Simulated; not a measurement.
# Mg₂Sn: zone-centre modes as displacements

Mg₂Sn, cubic, space group Fm3̄m (No. 225). Drawn are two of the zone-centre modes. The arrows give direction and relative size of each atom's displacement. Modes computed with PBEsol by linear response (a plane-wave cutoff of 420 eV and 14 × 14 × 14 k-points), at the computed lattice constants.

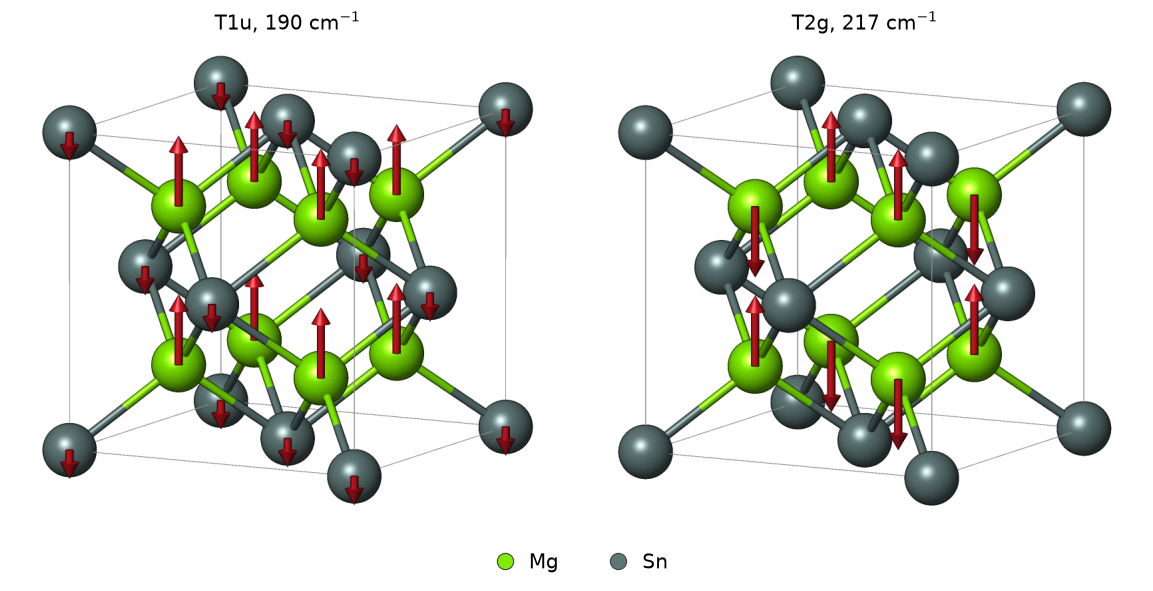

The T1u mode at 190 cm⁻¹ is threefold, so the motion can also point elsewhere; in it Mg has 71 % of the kinetic energy. The T2g mode at 217 cm⁻¹ is threefold, so the motion can also point elsewhere; in it only Mg atoms move.

The run (DFPT phonons, PBEsol, Mg2Sn, 3 atoms, k-mesh 14×14×14, cutoff 420 eV) took 18 s on 4 threads of Intel Xeon Platinum 8488C (Sapphire Rapids), shared host.
